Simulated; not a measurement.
# PdPtAu (P3m1): cell relaxations under several functionals, by script

The task is cell relaxations under several functionals, for PdPtAu (P3m1).

Computed with an electronic-structure code through its Python package. The levels of theory stand in the script.

**1. The structure**

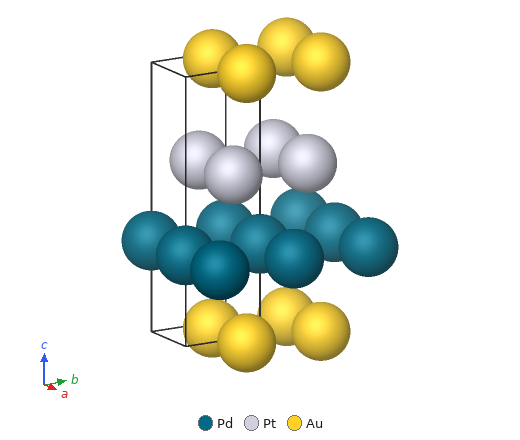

The structure that the script starts from, seen slightly off an axis (palladium blue, platinum light grey, gold amber). 2×2×1 cells are drawn. Atoms on cell faces are repeated.

pdptau.cif, read by the script:

```cif
data_PdPtAu
_cell_length_a 2.849518
_cell_length_b 2.849518
_cell_length_c 6.986381
_cell_angle_alpha 90.00000
_cell_angle_beta 90.00000
_cell_angle_gamma 120.00000
_symmetry_space_group_name_H-M 'P 1'
_symmetry_Int_Tables_number 1
loop_
_symmetry_equiv_pos_as_xyz
'x, y, z'
loop_
_atom_site_label
_atom_site_type_symbol
_atom_site_fract_x
_atom_site_fract_y
_atom_site_fract_z
Pd1 Pd    0.000000    0.000000    0.337955
Pt2 Pt    0.666667    0.333333    0.659091
Au3 Au    0.333333    0.666667    0.002954
```

**2. The script**

lattice.py reads:

```python
"""How the lattice of PdPtAu depends on the functional."""

import warnings

import dft
from ase.io import read
import numpy as np

def edges_and_angles(cell):
    cell = np.asarray(cell)
    a, b, c = np.linalg.norm(cell, axis=1)
    cosines = cell[1] @ cell[2] / (b * c), cell[0] @ cell[2] / (a * c), cell[0] @ cell[1] / (a * b)
    return (a, b, c, *np.degrees(np.arccos(cosines)))


def main() -> None:
    warnings.simplefilter("ignore", dft.DeckWarning)

    atoms = read("pdptau.cif")
    cell = dft.Crystal.from_ase(atoms)

    calculation = cell.calculation()
    calculation = calculation.kpoints(11, 11, 4).occupations(dft.OccupationsMethod.FERMI_DIRAC, width=0.1)
    calculation = calculation.mixing("broyden", beta=0.5)
    calculation = calculation.relax(cell=True, force_tolerance=0.001, max_steps=60)

    levels = [("r2scan", "d4"), ("blyp", "d3bj"), ("lda", "none")]
    print("level            a       b       c    alpha   beta  gamma  V/atom  steps")
    for name, dispersion in levels:
        seen = []
        run = calculation.functional(name, dispersion=dispersion).session().plan()
        out = run.execute(on_event=lambda e: seen.append(e) if e["event"] == "relax_step" else None)
        cell = out.lattice.cell_ang
        label = name if dispersion == "none" else f"{name}+{dispersion}"
        print("{:13s} {:7.4f} {:7.4f} {:7.4f} {:6.2f} {:6.2f} {:6.2f}".format(label, *edges_and_angles(cell)), f"{abs(np.linalg.det(cell)) / len(out.lattice.sites):7.3f} {len(seen):5d}")


if __name__ == "__main__":
    main()
```

**3. The input behind the calls**

The engine receives this input (first run):

```yaml
crystal:
  lattice:
    - [2.849518, 0.0, 0.0]
    - [-1.4247589999999994, 2.4677549765410265, 0.0]
    - [0.0, 0.0, 6.986381]
  atoms:
    - { symbol: Pd, position: [0.0, 0.0, 0.33795500000000006] }
    - { symbol: Pt, position: [0.666667, 0.333333, 0.659091] }
    - { symbol: Au, position: [0.333333, 0.666667, 0.002954] }
kpoints:
  mp_grid:
    grid: [11, 11, 4]
hamiltonian:
  xc: r2scan
  dispersion: d4
scf:
  mixing:
    algorithm: broyden
    beta: 0.5
  occupations:
    method: fermi_dirac
    width: 0.1
relax:
  f_tol: 0.001
  max_steps: 60
  cell: {}
```

**4. The run**

Started as:

```bash
$ python lattice.py
```

Log:

```text
level            a       b       c    alpha   beta  gamma  V/atom  steps
r2scan+d4      2.8051  2.8051  6.9171  90.00  90.00 120.00  15.712     9
blyp+d3bj      2.8160  2.8160  6.9290  90.00  90.00 120.00  15.861     7
lda            2.7714  2.7714  6.8194  90.00  90.00 120.00  15.120     8
```

Wall time 4.6 min (1 thread of Arm Neoverse V2, shared host); peak memory 0.64 GiB.

**5. What changed from run to run**

The engine's inputs for the other runs:

Run 2, against run 1:

```diff
@@ -14,2 +14,2 @@
-  xc: r2scan
-  dispersion: d4
+  xc: blyp
+  dispersion: d3bj
```

Run 3, against run 1:

```diff
@@ -14,2 +14,2 @@
-  xc: r2scan
-  dispersion: d4
+  xc: lda
+  dispersion: none
```

**6. What each run gave**

From the records of these 3 runs:

```csv
run,functional,dispersion,energy (eV/atom),final volume (Å³/atom),pressure (GPa),SCF cycles in all,CPU time (s)
1,r2scan,d4,-10895.5965,15.71,-0.01,72,160
2,blyp,d3bj,-10905.7726,15.86,0.01,55,56
3,lda,none,-10651.5402,15.12,0.01,54,56
```

Energies are free energies F = E - TS of the smeared occupations. Totals hang on method, basis and potentials, so only like runs compare.

**7. The relaxation of run 1, step by step**

The steps of the relaxation:

| step | energy from step 1 (eV/cell) | largest force component (eV/Å) | pressure (GPa) | volume (Å³) |
| --- | --- | --- | --- | --- |
| 1 | 0.0000 | 0.0984 | -7.57 | 49.13 |
| 2 | 0.1781 | 0.6341 | 21.21 | 43.46 |
| 3 | -0.0504 | 0.0410 | -1.55 | 47.50 |
| 4 | -0.0527 | 0.0030 | 0.20 | 47.09 |
| 5 | -0.0527 | 0.0030 | 0.02 | 47.13 |
| 6 | -0.0527 | 0.0005 | -0.02 | 47.14 |
| 7 | -0.0511 | 0.0006 | -0.04 | 47.14 |
| 8 | -0.0512 | 0.0006 | -0.01 | 47.14 |
| 9 | -0.0511 | 0.0006 | -0.01 | 47.14 |

Step 1 is the start. Steps 7, 9 each repeat the geometry before them on a plane-wave basis chosen anew, so the energy can jump there without any move. Step 2 was tried and not accepted.

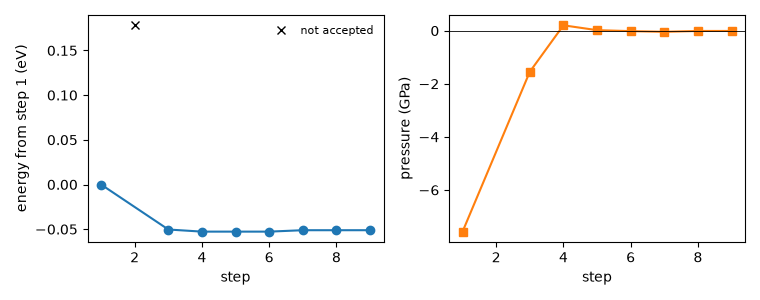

Energy and pressure along the relaxation.

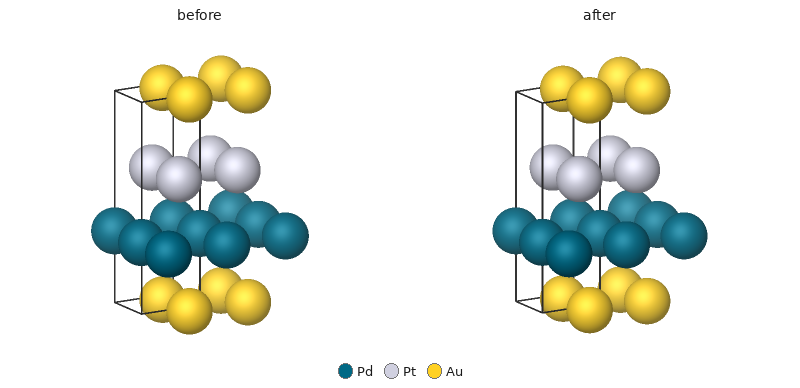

The structure before (left) and after (right) the relaxation, drawn at the same scale. The change is too small to see at this scale.

|  | before | after | change |
| --- | --- | --- | --- |
| a (Å) | 2.850 | 2.805 | -1.6 % |
| b (Å) | 2.850 | 2.805 | -1.6 % |
| c (Å) | 6.986 | 6.917 | -1.0 % |
| volume (Å³/atom) | 16.38 | 15.71 | -4.1 % |
| shortest distance (Å) | 2.782 | 2.766 | -0.6 % |
| space group (0.01 Å) | P3m1 | P3m1 | same |

The run keeps the 6 symmetry operations of the start, so it could not have lowered the symmetry.

**8. How the relaxation of run 3 went**

Step by step:

```csv
step,energy from step 1 (eV/cell),largest force component (eV/Å),pressure (GPa),volume (Å³)
1,0.0000,0.0508,-15.29,49.13
2,-0.0242,0.3886,19.70,42.38
3,-0.1927,0.0445,-2.91,45.93
4,-0.1981,0.0157,-0.44,45.44
5,-0.1983,0.0035,0.02,45.35
6,-0.1983,0.0013,0.01,45.36
7,-0.1983,0.0003,0.00,45.36
8,-0.1972,0.0003,0.01,45.36
```

Step 1 is the start. Step 8 repeats the geometry before it on a plane-wave basis chosen anew for that cell, so its energy need not be comparable with the rows above.

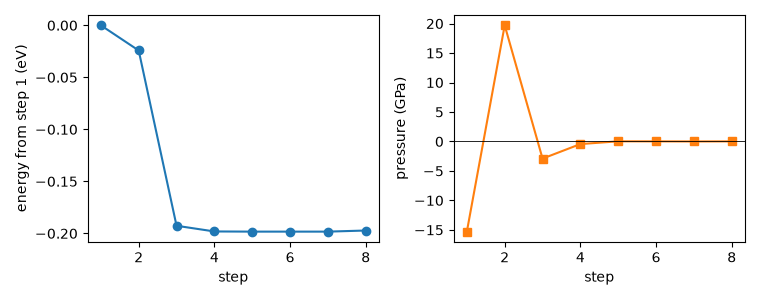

Energy and pressure along the relaxation.

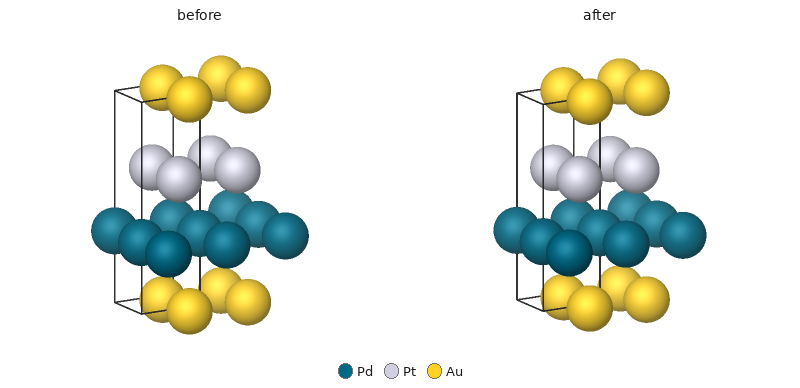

Before and after, at one scale.

|  | before | after | change |
| --- | --- | --- | --- |
| a (Å) | 2.850 | 2.771 | -2.7 % |
| b (Å) | 2.850 | 2.771 | -2.7 % |
| c (Å) | 6.986 | 6.819 | -2.4 % |
| volume (Å³/atom) | 16.38 | 15.12 | -7.7 % |
| shortest distance (Å) | 2.782 | 2.730 | -1.9 % |
| space group (0.01 Å) | P3m1 | P3m1 | same |

The run keeps the 6 symmetry operations of the start, so it could not have lowered the symmetry.

**9. Summary of results**

```
      quantity                                     value
 runs compared                                         3
relaxed volume  15.12 (lda) to 15.86 Å³/atom (blyp d3bj)
```

In words: From smallest to largest: LDA (15.12 Å³ an atom, -7.7 % against the start), r2SCAN+D4 (15.71 Å³ an atom, -4.1 % against the start) and BLYP+D3BJ (15.86 Å³ an atom, -3.1 % against the start). The spread is 4.9 % in volume. In run 1, the volume shrank by 4.1 % over 5 moves, and the space group stayed P3m1. In run 3, over 6 moves the cell shrank by 7.7 % in volume, and the space group stayed P3m1. BLYP and dispersion corrections can be off by several per cent in the lattices of metals, and by several GPa in the pressure at a fixed cell. The mesh is modest for a metal, so energies can be off by several to tens of meV an atom and pressures by half a GPa or more; differences at equal mesh fare better. Spin-orbit coupling, which matters for elements this heavy, is left out. This cell is a computed structure, which may not be the phase found in nature.
